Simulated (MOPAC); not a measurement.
# C5H10O (3,3-dimethyloxetane) at PM3

What is the adiabatic ionisation energy of C5H10O (3,3-dimethyloxetane) at PM3? 

The results are computed with MOPAC 23.2.5.

3 further runs of the same task are left out: 3 set aside as unsound or not needed.

**Measured values to compare with.**

From CRC Handbook of Chemistry and Physics, for the gas at 298.15 K: heat of formation -35.4 kcal/mol.

The runs below are set against these values where they give the same quantity.

**1. Starting point**

C5H10O: 16 atoms, total charge 0, spin state singlet. As SMILES, `CC1(C)COC1`. All atoms were displaced at random from a relaxed shape. The run starts from this shape.

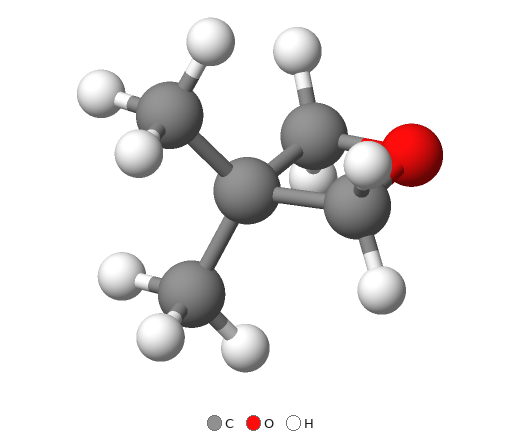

The structure, seen from a chosen angle (carbon grey, oxygen red, hydrogen white).

**2. A structure relaxation at PM3**

The input, input.mop:

```
PM3 GNORM=0.01 GRADIENTS EF BONDS DISP CYCLES=300 SINGLET AUX(PRECISION=9) THREADS=1


C     -0.654775    -1.124703     0.862242
C      0.031389    -0.035724     0.037130
C      1.531783    -0.047695     0.243787
C     -0.411744     0.031646    -1.430370
O     -0.970236     1.310222    -1.262457
C     -0.624514     1.346672     0.118828
H     -0.294090    -2.107239     0.608313
H     -1.723982    -1.102198     0.700054
H     -0.468316    -0.976256     1.912391
H      2.030191     0.714933    -0.335743
H      1.958610    -1.031516    -0.043656
H      1.771424     0.127636     1.306808
H      0.412774     0.042303    -2.175135
H     -1.137164    -0.717766    -1.727537
H     -1.473299     1.427439     0.783929
H      0.074042     2.161283     0.342994
```

Launch:

```bash
$ mopac input.mop
```

input.out, shortened:

```text
MOPAC v23.2.5
PM3 CALCULATION RESULTS
[...]
 *  GNORM      - EXIT WHEN GRADIENT NORM DROPS BELOW 0.010
[...]
           Empirical Formula: C5 H10 O  =    16 atoms
      MOLECULAR POINT GROUP   :   C2v
[...]
 CYCLE:     1 TIME:   0.000 TIME LEFT:  2.00D  GRAD.:   105.057 HEAT: -37.73902
[...]
 CYCLE:    58 TIME:   0.008 TIME LEFT:  2.00D  GRAD.:     0.014 HEAT: -41.22278
[...]
     SCF FIELD WAS ACHIEVED
[...]
                              SUM =        -41.22278 KCAL/MOL = FINAL HEAT OF FORMATION
          TOTAL ENERGY            =      -1040.24134 EV
          ELECTRONIC ENERGY       =      -4422.25209 EV
          CORE-CORE REPULSION     =       3382.01075 EV
          COSMO AREA              =        130.59 SQUARE ANGSTROMS
          COSMO VOLUME            =        124.15 CUBIC ANGSTROMS
          GRADIENT NORM           =          0.01413          =       0.00353 PER ATOM
          IONIZATION POTENTIAL    =         10.533318 EV
          HOMO LUMO ENERGIES (EV) =        -10.533  2.759
          NO. OF FILLED LEVELS    =         18
          MOLECULAR WEIGHT        =         86.1334         POINT GROUP:  C2v
[...]
                             CARTESIAN COORDINATES
   1    C       -0.646688057    -1.114615633     0.858711255
   2    C        0.037597414    -0.046134347     0.040936244
   3    C        1.531667193    -0.060462776     0.255726269
   4    C       -0.401528422     0.006855961    -1.452590382
   5    O       -0.985107065     1.320846075    -1.262479929
   6    C       -0.617432536     1.363634751     0.139778086
   7    H       -0.280619648    -2.113483842     0.587534498
   8    H       -1.734368934    -1.107576436     0.707145162
   9    H       -0.460293748    -0.970045686     1.930933098
  10    H        2.034835601     0.713031713    -0.339769453
  11    H        1.961324145    -1.029863711    -0.028762551
  12    H        1.780006097     0.118733322     1.310013879
  13    H        0.406932589     0.035138358    -2.197823999
[...]
              NET ATOMIC CHARGES AND DIPOLE CONTRIBUTIONS
  ATOM NO.   TYPE          CHARGE      No. of ELECS.   s-Pop       p-Pop
    1          C          -0.096815        4.0968     1.13739     2.95943
    2          C          -0.121102        4.1211     1.20941     2.91169
    3          C          -0.096800        4.0968     1.13738     2.95942
    4          C           0.056978        3.9430     1.17260     2.77042
    5          O          -0.275808        6.2758     1.88150     4.39431
    6          C           0.056960        3.9430     1.17263     2.77041
    7          H           0.044415        0.9556     0.95558
    8          H           0.047196        0.9528     0.95280
    9          H           0.044413        0.9556     0.95559
   10          H           0.047198        0.9528     0.95280
   11          H           0.044410        0.9556     0.95559
   12          H           0.044425        0.9556     0.95558
[...]
 DIPOLE           X         Y         Z       TOTAL
 POINT-CHG.     0.761    -1.017     0.970     1.598
 HYBRID         0.111    -0.149     0.142     0.234
 SUM            0.872    -1.166     1.112     1.832
[...]
 * JOB ENDED NORMALLY *
[...]
```

Run time: 0.24 s. Hardware: 1 thread of Arm Neoverse N1, shared host.

The path in brief:

```csv
step,energy from the first frame kept (eV),largest force (eV/Å)
0,0.0000,2.4919
3,-0.0491,2.1379
6,-0.1484,0.2200
9,-0.1502,0.0667
12,-0.1506,0.0573
15,-0.1509,0.0368
18,-0.1510,0.0163
21,-0.1510,0.0209
24,-0.1510,0.0043
27,-0.1511,0.0046
30,-0.1511,0.0020
33,-0.1511,0.0013
36,-0.1511,0.0014
39,-0.1511,0.0005
42,-0.1511,0.0004
45,-0.1511,0.0003
48,-0.1511,0.0003
51,-0.1511,0.0003
54,-0.1511,0.0005
57,-0.1511,0.0003
```

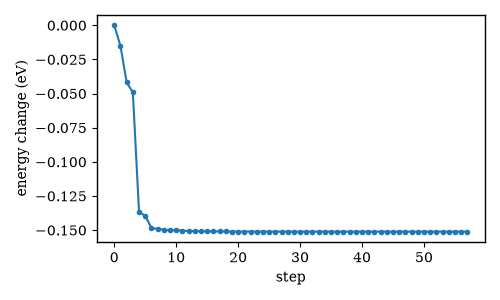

Energy along the run.

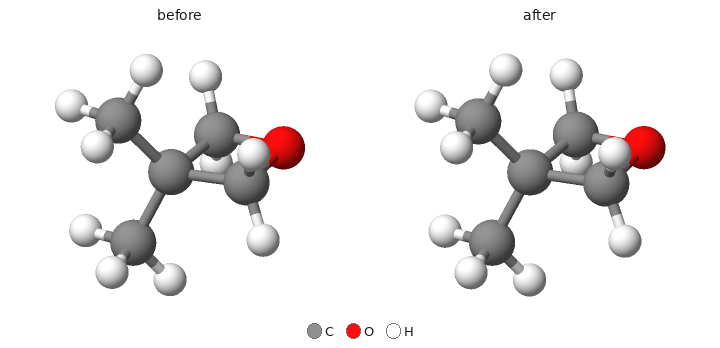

Before and after, at one scale.

After the run. Bond lengths: C1–C2 1.510 Å, C2–C3 1.509 Å, C2–C4 1.558 Å, C4–O5 1.450 Å, C2–C6 1.558 Å, O5–C6 1.450 Å, C1–H7 1.098 Å, C1–H8 1.098 Å, C1–H9 1.098 Å, C3–H10 1.098 Å, C3–H11 1.098 Å, C3–H12 1.098 Å, C4–H13 1.100 Å, C4–H14 1.100 Å, C6–H15 1.100 Å, C6–H16 1.100 Å. Some angles: C1–C2–C3 111.4°, C1–C2–C4 114.6°, C1–C2–C6 114.6°, C3–C2–C4 114.6°, C3–C2–C6 114.6°, C4–C2–C6 84.9°, C2–C4–O5 91.1°, C4–O5–C6 92.9°, C2–C6–O5 91.1°, C2–C1–H7 111.0°.

**3. The doublet cation: a geometry optimisation at PM3**

The input, c5h10o.mop:

```
PM3 UHF DISP GNORM=0.05 CHARGE=1 CYCLES=300 THREADS=1 AUX(PRECISION=6)
C5H10O

C     -0.646688 1    -1.114616 1     0.858711 1
C      0.037597 1    -0.046134 1     0.040936 1
C      1.531667 1    -0.060463 1     0.255726 1
C     -0.401528 1     0.006856 1    -1.452590 1
O     -0.985107 1     1.320846 1    -1.262480 1
C     -0.617433 1     1.363635 1     0.139778 1
H     -0.280620 1    -2.113484 1     0.587534 1
H     -1.734369 1    -1.107576 1     0.707145 1
H     -0.460294 1    -0.970046 1     1.930933 1
H      2.034836 1     0.713032 1    -0.339769 1
H      1.961324 1    -1.029864 1    -0.028763 1
H      1.780006 1     0.118733 1     1.310014 1
H      0.406933 1     0.035138 1    -2.197824 1
H     -1.162006 1    -0.724540 1    -1.763135 1
H     -1.507170 1     1.443807 1     0.781446 1
H      0.062139 1     2.203301 1     0.347147 1
```

Launch:

```bash
$ mopac c5h10o.mop
```

c5h10o.out:

```text
MOPAC v23.2.5
PM3 CALCULATION RESULTS

 *  PM3        - The PM3 Hamiltonian to be used
 *  UHF        - UNRESTRICTED HARTREE-FOCK CALCULATION
 *
 *
 *
 *                 CHARGE ON SYSTEM = +1
 *
 *
 *
 *  THREADS=1  - MULTI-THREADING NOT USED
 *  CYCLES=    - DO A MAXIMUM OF 300 STEPS
 *  GNORM      - EXIT WHEN GRADIENT NORM DROPS BELOW 0.050
 *  AUX        - OUTPUT AUXILIARY INFORMATION
 *  DISP       - PRINT DISPERSION AND HYDROGEN BOND ENERGIES
PM3 UHF DISP GNORM=0.05 CHARGE=1 CYCLES=300 THREADS=1 AUX(PRECISION=6)
 C5H10O

   ATOM   CHEMICAL          X               Y               Z
  NUMBER   SYMBOL      (ANGSTROMS)     (ANGSTROMS)     (ANGSTROMS)

     1       C         -0.64668800  *  -1.11461600  *   0.85871100  *
     2       C          0.03759700  *  -0.04613400  *   0.04093600  *
     3       C          1.53166700  *  -0.06046300  *   0.25572600  *
     4       C         -0.40152800  *   0.00685600  *  -1.45259000  *
     5       O         -0.98510700  *   1.32084600  *  -1.26248000  *
     6       C         -0.61743300  *   1.36363500  *   0.13977800  *
     7       H         -0.28062000  *  -2.11348400  *   0.58753400  *
     8       H         -1.73436900  *  -1.10757600  *   0.70714500  *
     9       H         -0.46029400  *  -0.97004600  *   1.93093300  *
    10       H          2.03483600  *   0.71303200  *  -0.33976900  *
    11       H          1.96132400  *  -1.02986400  *  -0.02876300  *
    12       H          1.78000600  *   0.11873300  *   1.31001400  *
    13       H          0.40693300  *   0.03513800  *  -2.19782400  *
    14       H         -1.16200600  *  -0.72454000  *  -1.76313500  *
    15       H         -1.50717000  *   1.44380700  *   0.78144600  *
    16       H          0.06213900  *   2.20330100  *   0.34714700  *

          CARTESIAN COORDINATES

    NO.       ATOM           X           Y           Z

     1         C         -0.6467     -1.1146      0.8587
     2         C          0.0376     -0.0461      0.0409
     3         C          1.5317     -0.0605      0.2557
     4         C         -0.4015      0.0069     -1.4526
     5         O         -0.9851      1.3208     -1.2625
     6         C         -0.6174      1.3636      0.1398
     7         H         -0.2806     -2.1135      0.5875
     8         H         -1.7344     -1.1076      0.7071
     9         H         -0.4603     -0.9700      1.9309
    10         H          2.0348      0.7130     -0.3398
    11         H          1.9613     -1.0299     -0.0288
    12         H          1.7800      0.1187      1.3100
    13         H          0.4069      0.0351     -2.1978
    14         H         -1.1620     -0.7245     -1.7631
    15         H         -1.5072      1.4438      0.7814
    16         H          0.0621      2.2033      0.3471

           Empirical Formula: C5 H10 O  =    16 atoms

      MOLECULAR POINT GROUP   :   C2v

          UHF CALCULATION, NO. OF ALPHA ELECTRONS =   18
                           NO. OF BETA  ELECTRONS =   17

          Geometry optimization using EF

          DIAGONAL MATRIX USED AS START HESSIAN

 CYCLE:     1 TIME:   0.008 TIME LEFT:  2.00D  GRAD.:    48.879 HEAT:  187.9572
 CYCLE:     2 TIME:   0.023 TIME LEFT:  2.00D  GRAD.:    32.215 HEAT:  187.3155
 CYCLE:     3 TIME:   0.000 TIME LEFT:  2.00D  GRAD.:    26.374 HEAT:  186.9262
 CYCLE:     4 TIME:   0.016 TIME LEFT:  2.00D  GRAD.:    19.515 HEAT:  186.6793
 CYCLE:     5 TIME:   0.000 TIME LEFT:  2.00D  GRAD.:    26.733 HEAT:  186.6429
 CYCLE:     6 TIME:   0.008 TIME LEFT:  2.00D  GRAD.:    13.660 HEAT:  186.4435
 CYCLE:     7 TIME:   0.016 TIME LEFT:  2.00D  GRAD.:     9.645 HEAT:  186.3854
 CYCLE:     8 TIME:   0.000 TIME LEFT:  2.00D  GRAD.:    12.170 HEAT:  186.3624
 CYCLE:     9 TIME:   0.008 TIME LEFT:  2.00D  GRAD.:    13.564 HEAT:  186.3553
 CYCLE:    10 TIME:   0.000 TIME LEFT:  2.00D  GRAD.:    10.022 HEAT:  186.3287
 CYCLE:    11 TIME:   0.008 TIME LEFT:  2.00D  GRAD.:     9.802 HEAT:  186.3183
 CYCLE:    12 TIME:   0.000 TIME LEFT:  2.00D  GRAD.:     6.292 HEAT:  186.2941
 CYCLE:    13 TIME:   0.008 TIME LEFT:  2.00D  GRAD.:     3.971 HEAT:  186.2867
 CYCLE:    14 TIME:   0.008 TIME LEFT:  2.00D  GRAD.:     1.712 HEAT:  186.2808
 CYCLE:    15 TIME:   0.000 TIME LEFT:  2.00D  GRAD.:     2.085 HEAT:  186.2791
 CYCLE:    16 TIME:   0.008 TIME LEFT:  2.00D  GRAD.:     1.230 HEAT:  186.2770
 CYCLE:    17 TIME:   0.000 TIME LEFT:  2.00D  GRAD.:     1.104 HEAT:  186.2759
 CYCLE:    18 TIME:   0.008 TIME LEFT:  2.00D  GRAD.:     1.046 HEAT:  186.2751
 CYCLE:    19 TIME:   0.000 TIME LEFT:  2.00D  GRAD.:     1.048 HEAT:  186.2744
 CYCLE:    20 TIME:   0.008 TIME LEFT:  2.00D  GRAD.:     0.840 HEAT:  186.2737
 CYCLE:    21 TIME:   0.000 TIME LEFT:  2.00D  GRAD.:     0.879 HEAT:  186.2731
 CYCLE:    22 TIME:   0.008 TIME LEFT:  2.00D  GRAD.:     0.495 HEAT:  186.2727
 CYCLE:    23 TIME:   0.000 TIME LEFT:  2.00D  GRAD.:     0.577 HEAT:  186.2724
 CYCLE:    24 TIME:   0.008 TIME LEFT:  2.00D  GRAD.:     0.434 HEAT:  186.2722
 CYCLE:    25 TIME:   0.008 TIME LEFT:  2.00D  GRAD.:     0.209 HEAT:  186.2721
 CYCLE:    26 TIME:   0.000 TIME LEFT:  2.00D  GRAD.:     0.203 HEAT:  186.2720
 CYCLE:    27 TIME:   0.008 TIME LEFT:  2.00D  GRAD.:     0.129 HEAT:  186.2719
 CYCLE:    28 TIME:   0.000 TIME LEFT:  2.00D  GRAD.:     0.102 HEAT:  186.2719
 CYCLE:    29 TIME:   0.008 TIME LEFT:  2.00D  GRAD.:     0.096 HEAT:  186.2719
 CYCLE:    30 TIME:   0.000 TIME LEFT:  2.00D  GRAD.:     0.138 HEAT:  186.2718
 CYCLE:    31 TIME:   0.008 TIME LEFT:  2.00D  GRAD.:     0.090 HEAT:  186.2718
 CYCLE:    32 TIME:   0.000 TIME LEFT:  2.00D  GRAD.:     0.060 HEAT:  186.2718
 CYCLE:    33 TIME:   0.008 TIME LEFT:  2.00D  GRAD.:     0.056 HEAT:  186.2718
 CYCLE:    34 TIME:   0.000 TIME LEFT:  2.00D  GRAD.:     0.731 HEAT:  186.2724
 CYCLE:    35 TIME:   0.008 TIME LEFT:  2.00D  GRAD.:     0.133 HEAT:  186.2718
 CYCLE:    36 TIME:   0.000 TIME LEFT:  2.00D  GRAD.:     0.083 HEAT:  186.2717
 CYCLE:    37 TIME:   0.008 TIME LEFT:  2.00D  GRAD.:     0.069 HEAT:  186.2717
 CYCLE:    38 TIME:   0.000 TIME LEFT:  2.00D  GRAD.:     0.116 HEAT:  186.2717
 CYCLE:    39 TIME:   0.008 TIME LEFT:  2.00D  GRAD.:     0.047 HEAT:  186.2717

     GRADIENT =  0.04717 IS LESS THAN CUTOFF =  0.05000

 -------------------------------------------------------------------------------
 PM3 UHF DISP GNORM=0.05 CHARGE=1 CYCLES=300 THREADS=1 AUX(PRECISION=6)
 C5H10O

     GEOMETRY OPTIMISED USING EIGENVECTOR FOLLOWING (EF).
     SCF FIELD WAS ACHIEVED

                              PM3 CALCULATION

          FINAL HEAT OF FORMATION =        186.27170 KCAL/MOL =     779.36078 KJ/MOL

          TOTAL ENERGY            =     -23761.04064 KCAL/MOL = ELECTRONIC ENERGY + CORE-CORE REPULSION
          ENERGY OF ATOMS         =      23947.31234 KCAL/MOL
                              SUM =        186.27170 KCAL/MOL
          DISPERSION ENERGY       =          0.00000 KCAL/MOL
                              SUM =        186.27170 KCAL/MOL = FINAL HEAT OF FORMATION

          TOTAL ENERGY            =      -1030.37624 EV
          ELECTRONIC ENERGY       =      -4415.83860 EV
          CORE-CORE REPULSION     =       3385.46235 EV
          COSMO AREA              =        130.32 SQUARE ANGSTROMS
          COSMO VOLUME            =        123.67 CUBIC ANGSTROMS

          GRADIENT NORM           =          0.04717          =       0.01179 PER ATOM
          IONIZATION POTENTIAL    =         17.166934 EV
          ALPHA SOMO LUMO (EV)    =        -17.176 -4.501
          BETA  SOMO LUMO (EV)    =        -17.167 -9.151
          NO. OF ALPHA ELECTRONS  =         18
          NO. OF BETA  ELECTRONS  =         17
          MOLECULAR WEIGHT        =         86.1334         POINT GROUP:  C2v

          MOLECULAR DIMENSIONS (Angstroms)

            Atom       Atom       Distance
            H    16    H     7     4.38850
            H    14    H    12     4.31319
            H    13    H    15     3.54826

          SCF CALCULATIONS        =         46

          WALL-CLOCK TIME         =      0.219 SECONDS
          COMPUTATION TIME        =      0.215 SECONDS

   ATOM   CHEMICAL          X               Y               Z
  NUMBER   SYMBOL      (ANGSTROMS)     (ANGSTROMS)     (ANGSTROMS)

     1       C         -0.65058701  *  -1.11918915  *   0.86222690  *
     2       C          0.04530500  *  -0.05602761  *   0.05044070  *
     3       C          1.53890035  *  -0.06031102  *   0.25658112  *
     4       C         -0.40271513  *   0.01259315  *  -1.44770264  *
     5       O         -0.96841010  *   1.29712122  *  -1.24015681  *
     6       C         -0.61720252  *   1.35965579  *   0.13318508  *
     7       H         -0.28123207  *  -2.11944564  *   0.59439930  *
     8       H         -1.73911659  *  -1.11375195  *   0.71256412  *
     9       H         -0.45991338  *  -0.97807539  *   1.93573841  *
    10       H          2.04518833  *   0.71283132  *  -0.33776358  *
    11       H          1.96885014  *  -1.03258511  *  -0.02363867  *
    12       H          1.78777069  *   0.11366543  *   1.31322420  *
    13       H          0.37257136  *   0.06808170  *  -2.24402443  *
    14       H         -1.18618462  *  -0.68837996  *  -1.81233282  *
    15       H         -1.53393522  *   1.49455361  *   0.74933472  *
    16       H          0.02543965  *   2.24947892  *   0.31627394  *

                             CARTESIAN COORDINATES

   1    C       -0.650587013    -1.119189152     0.862226895
   2    C        0.045304999    -0.056027611     0.050440700
   3    C        1.538900353    -0.060311016     0.256581115
   4    C       -0.402715125     0.012593146    -1.447702636
   5    O       -0.968410104     1.297121217    -1.240156808
   6    C       -0.617202519     1.359655792     0.133185079
   7    H       -0.281232075    -2.119445643     0.594399298
   8    H       -1.739116593    -1.113751945     0.712564123
   9    H       -0.459913377    -0.978075386     1.935738413
  10    H        2.045188330     0.712831316    -0.337763578
  11    H        1.968850142    -1.032585114    -0.023638675
  12    H        1.787770694     0.113665434     1.313224200
  13    H        0.372571359     0.068081703    -2.244024425
  14    H       -1.186184624    -0.688379961    -1.812332819
  15    H       -1.533935216     1.494553611     0.749334720
  16    H        0.025439655     2.249478917     0.316273935

           Empirical Formula: C5 H10 O  =    16 atoms

      MOLECULAR POINT GROUP   :   C2v

          ALPHA EIGENVALUES
 -48.62028 -40.00908 -33.40856 -32.22922 -31.08564 -25.30041 -24.51054 -23.99613
 -23.16065 -20.03760 -20.00920 -19.98099 -19.89641 -17.83173 -17.55674 -17.50882
 -17.31870 -17.17558  -4.50073  -3.81509  -3.19656  -2.51678  -2.45046  -2.33616
  -2.12560  -1.96846  -1.35729  -0.92757  -0.20500  -0.03495  -0.00387   0.07942
   0.09071   0.26169

           BETA EIGENVALUES
 -48.47872 -39.86736 -33.16704 -32.19149 -30.83338 -25.02804 -23.76650 -22.99317
 -22.70234 -19.96267 -19.90452 -19.17867 -18.91640 -17.51184 -17.46612 -17.31543
 -17.16693  -9.15122  -4.31586  -3.70024  -3.13934  -2.37833  -2.26256  -2.15463
  -1.98600  -1.86373  -1.31909  -0.89012  -0.20192  -0.03299   0.00155   0.08380
   0.09503   0.26497

              NET ATOMIC CHARGES AND DIPOLE CONTRIBUTIONS

  ATOM NO.   TYPE          CHARGE      No. of ELECS.   s-Pop       p-Pop
    1          C          -0.122943        4.1229     1.13912     2.98383
    2          C          -0.059838        4.0598     1.21549     2.84435
    3          C          -0.122891        4.1229     1.13909     2.98381
    4          C          -0.003125        4.0031     1.21203     2.79109
    5          O           0.166475        5.8335     1.86089     3.97264
    6          C          -0.003108        4.0031     1.21206     2.79105
    7          H           0.087676        0.9123     0.91232
    8          H           0.060988        0.9390     0.93901
    9          H           0.087710        0.9123     0.91229
   10          H           0.061024        0.9390     0.93898
   11          H           0.087708        0.9123     0.91229
   12          H           0.087657        0.9123     0.91234
   13          H           0.168205        0.8318     0.83179
   14          H           0.168154        0.8318     0.83185
   15          H           0.168135        0.8319     0.83186
   16          H           0.168174        0.8318     0.83183
 DIPOLE           X         Y         Z       TOTAL
 POINT-CHG.    -0.946     1.267    -1.209     1.990
 HYBRID        -0.176     0.236    -0.225     0.370
 SUM           -1.122     1.503    -1.433     2.361

          ATOMIC ORBITAL ELECTRON POPULATIONS

     Atom    s        px        py        pz
    1  C   1.13912   0.99793   0.97404   1.01186
    2  C   1.21549   1.01486   0.92700   0.90249
    3  C   1.13909   0.87887   1.05123   1.05371
    4  C   1.21203   0.98059   0.79401   1.01649
    5  O   1.86089   1.33210   1.32609   1.31444
    6  C   1.21206   1.00728   1.01708   0.76669
    7  H   0.91232
    8  H   0.93901
    9  H   0.91229
   10  H   0.93898
   11  H   0.91229
   12  H   0.91234
   13  H   0.83179
   14  H   0.83185
   15  H   0.83186
   16  H   0.83183

                    (SZ)    =    0.500000
                    (S**2)  =    0.755875

          ATOMIC ORBITAL SPIN POPULATIONS

    Atom   Total    s     px     py     pz
         Atomic
    1  C  0.0067  0.002  0.001  0.003  0.002
    2  C  0.0015 -0.000  0.001  0.000  0.000
    3  C  0.0066  0.002  0.003  0.001  0.001
    4  C -0.0202 -0.010  0.014 -0.016 -0.009
    5  O  0.7175  0.000  0.517  0.139  0.061
    6  C -0.0202 -0.010  0.016 -0.004 -0.022
    7  H -0.0001 -0.000
    8  H -0.0006 -0.001
    9  H -0.0001 -0.000
   10  H -0.0006 -0.001
   11  H -0.0001 -0.000
   12  H -0.0001 -0.000
   13  H  0.0775  0.077
   14  H  0.0773  0.077
   15  H  0.0773  0.077
   16  H  0.0774  0.077

 *                    *
 * JOB ENDED NORMALLY *
 *                    *

 TOTAL JOB TIME:             0.22 SECONDS

 == MOPAC DONE ==
```

It took 0.24 s on 1 thread of Arm Neoverse N1, shared host.

The path in brief:

```csv
step,energy from the first frame kept (eV),largest force (eV/Å)
0,0.0000,1.3079
2,-0.0447,0.7128
4,-0.0570,0.6047
6,-0.0682,0.1680
8,-0.0695,0.2332
10,-0.0711,0.2391
12,-0.0724,0.0851
14,-0.0728,0.0490
16,-0.0729,0.0239
18,-0.0730,0.0215
20,-0.0730,0.0197
22,-0.0731,0.0102
24,-0.0731,0.0033
26,-0.0731,0.0020
28,-0.0731,0.0021
30,-0.0731,0.0019
32,-0.0731,0.0013
34,-0.0731,0.0044
36,-0.0731,0.0016
38,-0.0731,0.0011
```

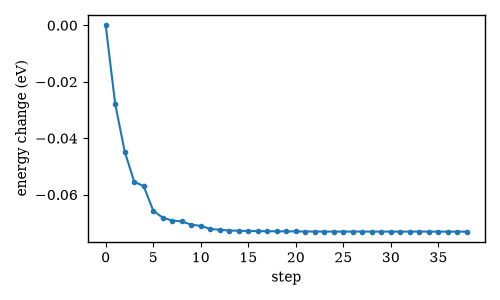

Energy along the run.

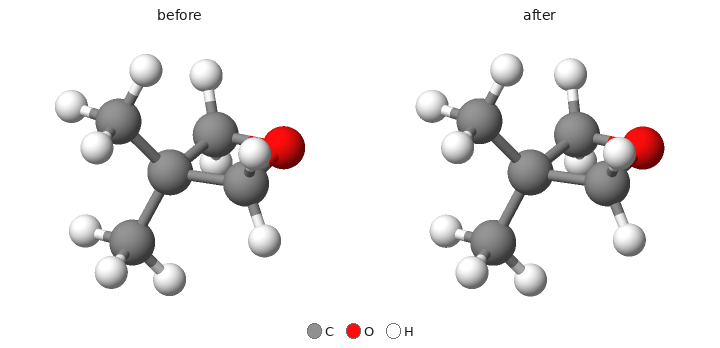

Before and after, at one scale.

After the run. Bond lengths: C1–C2 1.508 Å, C2–C3 1.508 Å, C2–C4 1.565 Å, C4–O5 1.419 Å, C2–C6 1.565 Å, O5–C6 1.419 Å, C1–H7 1.099 Å, C1–H8 1.099 Å, C1–H9 1.099 Å, C3–H10 1.099 Å, C3–H11 1.099 Å, C3–H12 1.099 Å, C4–H13 1.113 Å, C4–H14 1.113 Å, C6–H15 1.113 Å, C6–H16 1.113 Å. Some angles: C1–C2–C3 112.4°, C1–C2–C4 114.5°, C1–C2–C6 114.5°, C3–C2–C4 114.5°, C3–C2–C6 114.5°, C4–C2–C6 83.7°, C2–C4–O5 90.8°, C4–O5–C6 94.7°, C2–C6–O5 90.8°, C2–C1–H7 110.8°.

**4. Outcome**

At PM3:

| quantity | value |
| --- | --- |
| run 1, PM3: total energy at the end | -38.22816 Eh |
| run 1, PM3: dipole moment | 1.83 D |
| run 1, PM3: HOMO energy | -10.53 eV |
| run 1, PM3: LUMO energy | 2.76 eV |
| run 1, PM3: HOMO–LUMO gap | 13.29 eV |
| run 1, PM3: heat of formation | -41.2 kcal/mol |
| doublet cation: total energy at the end | -37.86563 Eh |
| doublet cation: HOMO energy (over α and β) | -17.17 eV |
| doublet cation: LUMO energy (over α and β) | -9.15 eV |
| doublet cation: heat of formation | 186.3 kcal/mol |
| doublet cation: ⟨S²⟩ | 0.756 |
| adiabatic ionisation energy (to the doublet cation, no zero-point term) | 9.865 eV |

What this shows: The adiabatic ionisation energy (to the doublet cation, no zero-point term) is 9.87 eV (952 kJ/mol). The optimisation (run 1, PM3) took 57 steps and changed the energy by -0.151 eV. The measured heat of formation at 298 K is -35.4 kcal/mol (CRC Handbook of Chemistry and Physics); the method is off by -5.8 kcal/mol. The optimisation (doublet cation) took 38 steps and changed the energy by -0.073 eV.
